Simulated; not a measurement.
# Zone-centre vibrations of TlBr

TlBr (space group Cmcm, No. 63); a = 4.273 Å, b = 11.880 Å and c = 4.729 Å. Zone-centre modes computed with LDA by linear response (a plane-wave cutoff of 420 eV and 8 × 8 × 6 k-points), at the computed lattice constants. Each line is drawn with a width of 4 cm⁻¹, chosen for the plot; the lines are those of transverse modes, and the longitudinal ones of polar modes lie higher.

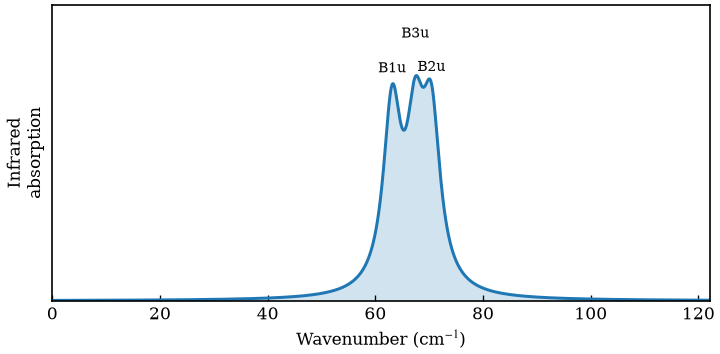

Of the 12 modes at the zone centre three are acoustic. The other 9 lie at nine frequencies. In the infrared spectrum the B1u mode at 63.1 cm⁻¹ is the strongest.

```
frequency (cm⁻¹)  modes  symmetry  infrared (strongest = 100)
            23.9      1       B1g                           0
            37.5      1       B3g                           0
            48.9      1        Ag                           0
            63.1      1       B1u                         100
            67.4      1       B3u                          79
            70.4      1       B2u                          90
            78.8      1       B1g                           0
            81.4      1       B3g                           0
            91.2      1        Ag                           0
```

This is not the usual form of TlBr, which has the space group Pm3̄m.

Cost of the run (DFPT phonons, LDA, TlBr, 4 atoms, k-mesh 8×8×6, cutoff 420 eV): 3.9 min of wall time on 2 threads of Intel Xeon 6975P-C (Granite Rapids), shared host.
